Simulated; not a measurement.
**Mo3Te4: field-gradient calculation**

Mo3Te4 (R-3, 14 atoms in the cell), computed with DFT, PBE, plane waves, PAW, no spin polarisation.

The structure derives from an entry of the Crystallography Open Database. Figures and captions count atoms from 1; the log counts them from 0 in places.

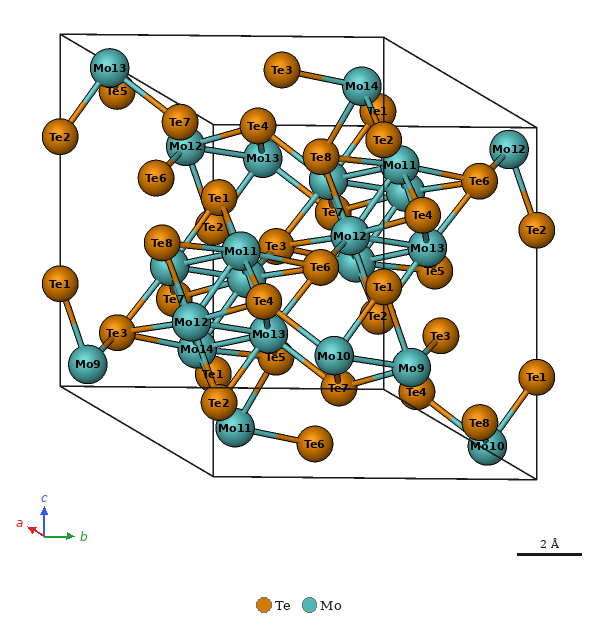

The structure (ball-and-stick view of the cell 3 times as large as that of the calculation, set on its symmetry axes, seen at an oblique angle; atoms are numbered from 1 in the order of the input).

Input
```yaml
crystal:
  lattice:
    - [5.0894994403, 2.9384238719, 3.89133]
    - [-5.0894994403, 2.9384238719, 3.89133]
    - [0.0, -5.8768477438, 3.89133]
  atoms:
    - { symbol: Te, position: [0.29112, 0.29112, 0.29112] }
    - { symbol: Te, position: [0.70888, 0.70888, 0.70888] }
    - { symbol: Te, position: [0.87742, 0.61856, 0.24499] }
    - { symbol: Te, position: [0.24499, 0.87742, 0.61856] }
    - { symbol: Te, position: [0.61856, 0.24499, 0.87742] }
    - { symbol: Te, position: [0.12258, 0.38144, 0.75501] }
    - { symbol: Te, position: [0.75501, 0.12258, 0.38144] }
    - { symbol: Te, position: [0.38144, 0.75501, 0.12258] }
    - { symbol: Mo, position: [0.95521, 0.25991, 0.08152] }
    - { symbol: Mo, position: [0.08152, 0.95521, 0.25991] }
    - { symbol: Mo, position: [0.25991, 0.08152, 0.95521] }
    - { symbol: Mo, position: [0.04479, 0.74009, 0.91848] }
    - { symbol: Mo, position: [0.91848, 0.04479, 0.74009] }
    - { symbol: Mo, position: [0.74009, 0.91848, 0.04479] }
kpoints:
  mp_grid: { grid: [5, 5, 5] }
scf:
  occupations: { method: fermi_dirac, width: 0.05 }
  mixing: { algorithm: anderson, beta: 0.5, ndim: 8 }
hamiltonian:
  xc: pbe
  pseudopotentials: { kind: paw }
output:
  forces: true
  stress: true
  populations: true
  efg: { quadrupole_moments_barn: { Mo: -0.022 }, contact_densities: true }
basis:
  ecutwfc: "200 eV"
```

Launched with:
```bash
dft run input.yaml --threads 4 --pin off --max-ram 8192MiB --backend cpu --events-out ev --progress --plain --runs-dir out
```

What the program printed
```
Warning: basis.ecutwfc = 200 eV is below the records' recommended 420 eV, and the density's cutoff is lower with it unless basis.ecutrho_ratio is high enough to keep the records' density cutoff: compare with a run at a higher cutoff
Mo, Te: output.efg is read without spin–orbit coupling, which moves field gradients at and beside such atoms by some per cent and up to a factor of two; PAW files take it under magnetization.noncollinear and magnetization.spin_orbit
Engine: dft, x86_64-unknown-linux-gnu
Pseudopotentials: kind: paw
Pseudopotential: Te, paw, valence charge 16, recommended cutoff 420 eV (normal), Te.paw
Pseudopotential: Mo, paw, valence charge 14, recommended cutoff 420 eV (normal), Mo.paw
Functional definition: PBE
  parameter kappa = 0.804
  parameter beta = 0.06672455060314922
  exchange = pbe_x(kappa = kappa, mu = beta*pi^2/3)
  correlation = pbe_c(beta = beta)
Crystal: 14 atoms, lattice volume = 349.172 Å³
Basis set: ecut = 200 eV, 2229 PW (Γ), exchange–correlation on 72×72×72 points (8 copies of the dense FFT grid, shifted against one another)
Bands: 128, of which v1, the nominal top of the filled ones, is band 106 counted from 1 (105 counted from 0)
Symmetry: 6 space group operations
Space group: R-3 (ITA 148), of the structure as read, at distance tolerance 7.0e-5 Å
k-points: 23 of 125
Non-local potential: Te, projectors of the file, l = 0: 2, l = 1: 2, l = 2: 2, l = 3: 2
Non-local potential: Mo, projectors of the file, l = 0: 3, l = 1: 2, l = 2: 2, l = 3: 1
PAW form: soft (Blöchl's): semilocal exchange-correlation on the pseudo side does not see the compensation charge
PAW one-centre angular grid: Te, 590 points (default); XC on 64 Gauss nodes
PAW one-centre angular grid: Mo, 590 points (default); XC on 64 Gauss nodes
Initial density: superposition of atomic densities (neutral atoms: chi_scale 0, normalization atom), corrected by the library's trained network
Initial wavefunctions: pseudopotential atomic-orbital guess
Functional: x = pbe(κ = 0.804, μ = 0.2195149727645171), c = pbe(β = 0.06672455060314922)
SCF iter   1: F=—  HF=-85502.515785 eV  |F-HF|=—  |Δ(HF+E_count)|=         —  Δρ=6.05e-2  dr2=6.97e0  ethr=1.77e-3  ⟨swp⟩=5.0  Hψ=9221  notcnv=0  defer=112
preconditioner: auto → LDOS  [metal: Δε(μ)=0.017 eV  Ē_g=6.948 eV  σ=0.050 eV  W_gap=0.09  n_scr=86 (ndim 8)  ℏωp=18.2 eV  f_vac=0.048  D(μ)=7.83/eV (n_scr^D=44)  β=0.5 kept]
SCF iter   2: F=—  HF=-85497.240990 eV  |F-HF|=—  |Δ(HF+E_count)|=    5.27e0  Δρ=2.14e-2  dr2=8.46e-1  ethr=1.77e-3  ⟨swp⟩=2.0  Hψ=6033  notcnv=0  defer=296  κ⁻¹=1.0e0(r=1)
SCF iter   3: F=—  HF=-85496.884439 eV  |F-HF|=—  |Δ(HF+E_count)|=   3.57e-1  Δρ=6.37e-3  dr2=8.56e-2  ethr=3.99e-4  ⟨swp⟩=2.0  Hψ=5158  notcnv=0  defer=296  κ⁻¹=1.6e-2(r=2)
SCF iter   4: F=—  HF=-85496.876251 eV  |F-HF|=—  |Δ(HF+E_count)|=   8.19e-3  Δρ=1.71e-3  dr2=6.37e-3  ethr=4.04e-5  ⟨swp⟩=2.0  Hψ=3591  notcnv=0  defer=296  κ⁻¹=1.4e-3(r=3)
SCF iter   5: F=—  HF=-85496.876063 eV  |F-HF|=—  |Δ(HF+E_count)|=   1.88e-4  Δρ=3.37e-4  dr2=2.18e-4  ethr=3.00e-6  ⟨swp⟩=2.0  Hψ=3616  notcnv=0  defer=296  κ⁻¹=6.9e-5(r=4)
SCF iter   6: F=—  HF=-85496.876253 eV  |F-HF|=—  |Δ(HF+E_count)|=   1.90e-4  Δρ=9.50e-5  dr2=1.57e-5  ethr=1.03e-7  ⟨swp⟩=2.0  Hψ=3623  notcnv=0  defer=296  κ⁻¹=1.5e-6(r=5)
SCF iter   7: F=—  HF=-85496.875999 eV  |F-HF|=—  |Δ(HF+E_count)|=   2.53e-4  Δρ=2.06e-5  dr2=7.99e-7  ethr=7.39e-9  ⟨swp⟩=2.0  Hψ=3928  notcnv=0  defer=296  κ⁻¹=7.1e-8(r=6)
SCF iter   8: F=-85496.876000 eV  HF=-85496.876000 eV  |F-HF|=1.80e-8  |Δ(HF+E_count)|=   1.04e-6  Δρ=3.56e-6  dr2=3.13e-8  ethr=4.72e-11  ⟨swp⟩=10.9  Hψ=12038  notcnv=0
SCF 1 converged in 8 iterations: F = -85496.876000 eV  dr2 = 3.13e-8
  greatest PAW one-centre occupation: 1.041 electrons in one spin orbital (limit 2), on the Te atom at site 7 (counted from 0), in its partial waves of l = 2
SCF converged after 8 iterations
Stability not checked: this state was not tested for a lower state beside it, because the mixer in use, unlike msr1, does not test its closes by its own steps (another_mixer; see scf.mixing.algorithm and scf.lower_state_search)
Free energy (F): -85496.876000 eV
Harris-Foulkes:  -85496.876000 eV  (|F-HF|=1.80e-8)
Internal energy: -85496.804750 eV  (E = F + TS)
E sigma→0 (E₀):  -85496.840375 eV
Entropy (-TS):   -0.071251 eV (-5.089 meV/atom)
Fermi energy:    12.193694 eV
--- Per-component energies (eV) ---
  E_band       = -2833.137618
  E_kinetic    = 4314.596565
  E_local      = -19253.265234  (includes V_loc(G=0)·N_el)
  E_nonlocal   = -1705.424403
  E_hartree    = 10007.113110
  E_xc         = -2138.958560
  E_vxc        = -2262.226709  (∫ρ·V_xc dr)
  E_paw        = -56465.303407  (= ΣΔE_a)
  E_vpaw       = -3940.895169  (= ΣTr[D̂ρ^β])
  E_aug_tail   = -0.164355  (compensation charges beyond the density's cutoff)
  E_ewald      = -20255.398467
  E_smearing   = -0.071251  (= −TS)
  E_closure    = 0.000000  (closes the sum)
  Σ components = -85496.876000   (vs F -85496.876000, Δ=0.00e0)
--- Forces (eV/Å), atoms counted from 1 ---
  atom   1  Te    -0.00000000    -0.00000000    -0.35440028
  atom   2  Te     0.00000000     0.00000000     0.35440028
  atom   3  Te    -0.04416848     0.25112655     0.04518021
  atom   4  Te    -0.19539774    -0.16381430     0.04518021
  atom   5  Te     0.23956621    -0.08731225     0.04518021
  atom   6  Te     0.04416848    -0.25112655    -0.04518021
  atom   7  Te     0.19539774     0.16381430    -0.04518021
  atom   8  Te    -0.23956621     0.08731225    -0.04518021
  atom   9  Mo    -0.19066126     0.07020234     0.45547974
  atom  10  Mo     0.03453362    -0.20021867     0.45547974
  atom  11  Mo     0.15612764     0.13001633     0.45547974
  atom  12  Mo     0.19066126    -0.07020234    -0.45547974
  atom  13  Mo    -0.03453362     0.20021867    -0.45547974
  atom  14  Mo    -0.15612764    -0.13001633    -0.45547974
  max |Σ_I F_I| component: 5.55e-17 eV/Å
--- Stress (GPa, compression-positive) ---
       -0.054359       0.000000       0.000000
       -0.000000      -0.054359      -0.000000
        0.000000      -0.000000       1.651601
  P = ⅓ Tr σ = 0.5143 GPa (5.143 kbar)
--- PAW observables at the nuclei: V_zz in 10²¹ V/m², potentials from the cell's mean, atoms counted from 1 ---
  atom   1  Te V_zz =    -9.414825   η = 0.0000   by run symmetry: allowed
            electrostatic potential = -8644.109243 V   contact ρ = 1468791.622013 e/Å³
  atom   2  Te V_zz =    -9.414825   η = 0.0000   by run symmetry: allowed
            electrostatic potential = -8644.109243 V   contact ρ = 1468791.622013 e/Å³
  atom   3  Te V_zz =   +11.197370   η = 0.8534   by run symmetry: allowed
            electrostatic potential = -8643.960349 V   contact ρ = 1468780.915921 e/Å³
  atom   4  Te V_zz =   +11.197370   η = 0.8534   by run symmetry: allowed
            electrostatic potential = -8643.960349 V   contact ρ = 1468780.915937 e/Å³
  atom   5  Te V_zz =   +11.197370   η = 0.8534   by run symmetry: allowed
            electrostatic potential = -8643.960349 V   contact ρ = 1468780.915926 e/Å³
  atom   6  Te V_zz =   +11.197370   η = 0.8534   by run symmetry: allowed
            electrostatic potential = -8643.960349 V   contact ρ = 1468780.915921 e/Å³
  atom   7  Te V_zz =   +11.197370   η = 0.8534   by run symmetry: allowed
            electrostatic potential = -8643.960349 V   contact ρ = 1468780.915937 e/Å³
  atom   8  Te V_zz =   +11.197370   η = 0.8534   by run symmetry: allowed
            electrostatic potential = -8643.960349 V   contact ρ = 1468780.915926 e/Å³
  atom   9  Mo V_zz =    +3.028358   η = 0.4207   by run symmetry: allowed   C_q = -1.6110 MHz
            electrostatic potential = -6349.674473 V   contact ρ = 595254.909757 e/Å³
  atom  10  Mo V_zz =    +3.028358   η = 0.4207   by run symmetry: allowed   C_q = -1.6110 MHz
            electrostatic potential = -6349.674473 V   contact ρ = 595254.909759 e/Å³
  atom  11  Mo V_zz =    +3.028358   η = 0.4207   by run symmetry: allowed   C_q = -1.6110 MHz
            electrostatic potential = -6349.674473 V   contact ρ = 595254.909759 e/Å³
  atom  12  Mo V_zz =    +3.028358   η = 0.4207   by run symmetry: allowed   C_q = -1.6110 MHz
            electrostatic potential = -6349.674473 V   contact ρ = 595254.909757 e/Å³
  atom  13  Mo V_zz =    +3.028358   η = 0.4207   by run symmetry: allowed   C_q = -1.6110 MHz
            electrostatic potential = -6349.674473 V   contact ρ = 595254.909759 e/Å³
  atom  14  Mo V_zz =    +3.028358   η = 0.4207   by run symmetry: allowed   C_q = -1.6110 MHz
            electrostatic potential = -6349.674473 V   contact ρ = 595254.909759 e/Å³
--- Band table (eV; the first three rows and the last of 23) ---
  k-point 0: bands = ["-49.6791", "-49.5962", "-49.5697", "-49.5697", "-49.5304", "-49.5304", "-26.2195", "-26.1931", "-26.1931", "-26.1537", "-26.1452", "-26.0934", "-26.0934", "-26.0851", "-26.0851", "-26.0616", "-26.0582", "-26.0582", "-26.0357", "-26.0118", "-26.0118", "-25.9887", "-25.9887", "-25.9798", "-25.9732", "-25.9630", "-25.9630", "-25.9063", "-25.9012", "-25.9012", "-25.8806", "-25.8737", "-25.8737", "-25.8625", "-25.8482", "-25.8482", "-25.8097", "-25.7690", "-25.7690", "-25.7401", "-25.7401", "-25.7158", "-25.7158", "-25.6918", "-25.6673", "-25.6673", "-23.5895", "-23.5071", "-23.4563", "-23.4563", "-23.4555", "-23.4065", "-23.4065", "-23.1021", "-23.1021", "-23.0250", "-22.9055", "-22.9055", "-22.8904", "-22.8729", "-22.7769", "-22.7769", "-22.7742", "-22.7742", "-0.4864", "0.8159", "0.8159", "1.0129", "1.1427", "1.1484", "1.1484", "1.5304", "7.0087", "7.0087", "7.2260", "7.6293", "7.6293", "7.7551", "8.2148", "8.2515", "8.2515", "8.2822", "8.6767", "8.6767", "8.9997", "9.2796", "9.2796", "9.5137", "9.7472", "9.7472", "10.3415", "10.4974", "10.5266", "10.5266", "10.7696", "10.7969", "10.7969", "10.8730", "10.8730", "11.2825", "11.3341", "11.3341", "11.6027", "12.0129", "12.0129", "12.1129", "12.8310", "12.8310", "13.7966", "13.7966", "13.8138", "13.8138", "13.9752", "14.3360", "14.6069", "14.8899", "14.8899", "15.0013", "15.0013", "15.1731", "15.4769", "15.5311", "15.5311", "15.7341", "15.7341", "16.5432", "16.7447", "17.7646"]
  k-point 1: bands = ["-49.6787", "-49.5978", "-49.5708", "-49.5694", "-49.5318", "-49.5304", "-26.1981", "-26.1756", "-26.1516", "-26.1476", "-26.1297", "-26.1209", "-26.1082", "-26.0978", "-26.0757", "-26.0699", "-26.0678", "-26.0545", "-26.0449", "-26.0294", "-26.0241", "-26.0062", "-26.0002", "-25.9984", "-25.9769", "-25.9642", "-25.9539", "-25.9394", "-25.9353", "-25.9218", "-25.9138", "-25.8965", "-25.8706", "-25.8501", "-25.8370", "-25.8208", "-25.8144", "-25.8009", "-25.7907", "-25.7862", "-25.7745", "-25.7504", "-25.7366", "-25.7245", "-25.7115", "-25.7006", "-23.6041", "-23.5140", "-23.4618", "-23.4539", "-23.4505", "-23.4289", "-23.4201", "-23.1102", "-23.0982", "-23.0488", "-22.9004", "-22.8904", "-22.8870", "-22.8652", "-22.8052", "-22.7941", "-22.7808", "-22.7724", "-0.3978", "0.6439", "0.8530", "0.9853", "1.0698", "1.1650", "1.2528", "1.5051", "6.9902", "7.0536", "7.3991", "7.5295", "7.6014", "7.7721", "7.9869", "8.1550", "8.2377", "8.5446", "8.7564", "8.7853", "9.1088", "9.2550", "9.3206", "9.5604", "9.6592", "9.7944", "10.0910", "10.5015", "10.5755", "10.6233", "10.7006", "10.7172", "10.8246", "10.9247", "10.9722", "11.1574", "11.3657", "11.3748", "11.5299", "11.9853", "12.0142", "12.1399", "12.6350", "12.7608", "13.6543", "13.7562", "13.8721", "13.9990", "14.0853", "14.3757", "14.5704", "14.7543", "14.8905", "14.9387", "14.9719", "15.0378", "15.2867", "15.4399", "15.5547", "15.7199", "15.8130", "16.4907", "16.8635", "17.3212"]
  k-point 2: bands = ["-49.6806", "-49.5971", "-49.5736", "-49.5708", "-49.5340", "-49.5298", "-26.1855", "-26.1757", "-26.1694", "-26.1643", "-26.1541", "-26.1446", "-26.1336", "-26.1256", "-26.1088", "-26.1061", "-26.0955", "-26.0821", "-26.0688", "-26.0643", "-26.0530", "-26.0393", "-26.0304", "-26.0253", "-26.0082", "-25.9981", "-25.9900", "-25.9822", "-25.9627", "-25.9542", "-25.9485", "-25.9382", "-25.9177", "-25.9020", "-25.8802", "-25.8660", "-25.8605", "-25.8403", "-25.8271", "-25.8006", "-25.7916", "-25.7776", "-25.7606", "-25.7561", "-25.7331", "-25.7038", "-23.6167", "-23.5246", "-23.4712", "-23.4624", "-23.4553", "-23.4426", "-23.4266", "-23.1336", "-23.1058", "-23.0550", "-22.9242", "-22.9127", "-22.8935", "-22.8905", "-22.8237", "-22.7897", "-22.7834", "-22.7652", "-0.1577", "0.2775", "0.9373", "1.0150", "1.0522", "1.1123", "1.2895", "1.4677", "7.0284", "7.1124", "7.2930", "7.3466", "7.7091", "7.8568", "8.1347", "8.1988", "8.3075", "8.5887", "8.6383", "8.9240", "9.1346", "9.2708", "9.4027", "9.6337", "9.6950", "9.9416", "10.1127", "10.2248", "10.3993", "10.4994", "10.5703", "10.7468", "10.8071", "10.9512", "11.0148", "11.1735", "11.3337", "11.4321", "11.5379", "11.8916", "12.0126", "12.1212", "12.4589", "12.5616", "13.6030", "13.6850", "13.9548", "14.1492", "14.2192", "14.4331", "14.5340", "14.6350", "14.6759", "14.7827", "14.8919", "15.0847", "15.2199", "15.3318", "15.4343", "15.7184", "15.8144", "16.5760", "17.1807", "17.2951"]
  k-point 22: bands = ["-49.6812", "-49.5982", "-49.5728", "-49.5712", "-49.5319", "-49.5314", "-26.2003", "-26.1972", "-26.1812", "-26.1729", "-26.1592", "-26.1495", "-26.1335", "-26.1245", "-26.1073", "-26.1013", "-26.0961", "-26.0743", "-26.0635", "-26.0559", "-26.0489", "-26.0421", "-26.0311", "-26.0208", "-26.0140", "-26.0111", "-25.9854", "-25.9774", "-25.9732", "-25.9627", "-25.9472", "-25.9419", "-25.9165", "-25.9076", "-25.8905", "-25.8754", "-25.8591", "-25.8396", "-25.8110", "-25.8017", "-25.7951", "-25.7758", "-25.7631", "-25.7371", "-25.7248", "-25.6961", "-23.6152", "-23.5237", "-23.4653", "-23.4543", "-23.4500", "-23.4389", "-23.4365", "-23.1289", "-23.1242", "-23.0769", "-22.9275", "-22.9079", "-22.8933", "-22.8696", "-22.8352", "-22.8287", "-22.7838", "-22.7696", "0.4210", "0.6472", "0.7190", "0.7782", "0.8521", "0.9064", "1.0943", "1.2101", "7.2150", "7.3438", "7.4685", "7.5305", "7.6638", "7.9746", "8.1655", "8.3210", "8.4820", "8.5901", "8.7312", "8.9815", "9.3544", "9.4240", "9.5392", "9.6831", "9.8786", "9.9129", "10.0061", "10.1155", "10.2879", "10.4673", "10.6282", "10.7388", "10.7882", "10.8402", "11.0200", "11.1899", "11.2411", "11.3365", "11.5342", "11.5869", "11.7448", "11.7570", "12.2418", "12.3524", "13.6844", "13.6883", "13.9847", "14.0684", "14.1313", "14.1800", "14.4231", "14.4711", "14.5700", "14.6348", "14.7496", "14.7865", "14.9898", "15.3309", "15.4075", "15.9701", "16.0733", "16.2352", "17.0337", "17.6014"]
--- Löwdin populations: 14 sites ---
  site symbol       q [e]
     0     Te     15.9512
     1     Te     15.9512
     2     Te     15.9097
     3     Te     15.9097
     4     Te     15.9097
     5     Te     15.9097
     6     Te     15.9097
     7     Te     15.9097
     8     Mo     13.9469
     9     Mo     13.9469
    10     Mo     13.9469
    11     Mo     13.9469
    12     Mo     13.9469
    13     Mo     13.9469
  spilling = 0.004520 (of n_electrons = 212.000000)
```

File populations.tsv
```
# site	symbol	l	j	q
# orbitals = lowdin
# n_electrons = 212.000000
# spilling = 0.004520
0	Te	0_5S	-	1.836373
0	Te	1_5P	-	4.138683
0	Te	2_4D	-	9.976166
1	Te	0_5S	-	1.836373
1	Te	1_5P	-	4.138683
1	Te	2_4D	-	9.976166
2	Te	0_5S	-	1.787773
2	Te	1_5P	-	4.146096
2	Te	2_4D	-	9.975786
3	Te	0_5S	-	1.787773
3	Te	1_5P	-	4.146096
3	Te	2_4D	-	9.975786
4	Te	0_5S	-	1.787773
4	Te	1_5P	-	4.146096
4	Te	2_4D	-	9.975786
5	Te	0_5S	-	1.787773
5	Te	1_5P	-	4.146096
5	Te	2_4D	-	9.975786
6	Te	0_5S	-	1.787773
6	Te	1_5P	-	4.146096
6	Te	2_4D	-	9.975786
7	Te	0_5S	-	1.787773
7	Te	1_5P	-	4.146096
7	Te	2_4D	-	9.975786
8	Mo	0_4S	-	1.961725
8	Mo	0_5S	-	0.566320
8	Mo	1_4P	-	5.990098
8	Mo	2_4D	-	5.428760
9	Mo	0_4S	-	1.961725
9	Mo	0_5S	-	0.566320
9	Mo	1_4P	-	5.990098
9	Mo	2_4D	-	5.428760
10	Mo	0_4S	-	1.961725
10	Mo	0_5S	-	0.566320
10	Mo	1_4P	-	5.990098
10	Mo	2_4D	-	5.428760
11	Mo	0_4S	-	1.961725
11	Mo	0_5S	-	0.566320
11	Mo	1_4P	-	5.990098
11	Mo	2_4D	-	5.428760
12	Mo	0_4S	-	1.961725
12	Mo	0_5S	-	0.566320
12	Mo	1_4P	-	5.990098
12	Mo	2_4D	-	5.428760
13	Mo	0_4S	-	1.961725
13	Mo	0_5S	-	0.566320
13	Mo	1_4P	-	5.990098
13	Mo	2_4D	-	5.428760
```

Summary

| quantity | value |
| --- | --- |
| outcome | converged |
| space group (tolerance 0.01 Å) | R-3 (148) |
| electrons treated | 212 |
| free energy | −85496.8760 eV |
| Fermi energy | 12.194 eV |
| pressure | 0.51 GPa |
| field gradient V_zz (10²¹ V/m²) | Te −9.41, Te −9.41, Te 11.20, Te 11.20, Te 11.20, Te 11.20, Te 11.20, Te 11.20 (the first 8 of 14 sites) |
| largest force (length of the vector) | 0.499 eV/Å |
| hardware | 4 threads of Intel Xeon (Granite Rapids), 64 GiB of memory available, shared host |
| wall time | 5.2 s (CPU time 18 s) |
| peak memory | 0.92 GiB |

Remarks

Settings chosen away from the usual ones: scf.mixing.algorithm = "anderson", scf.mixing.beta = 0.5, scf.mixing.ndim = 8, basis.ecutwfc = "200 eV". These settings are looser than, or depart from, a standard set-up, so the numbers are not reference values for this system. Warnings of the run: the cutoff is below the recommended one; the field gradients leave out spin–orbit coupling.
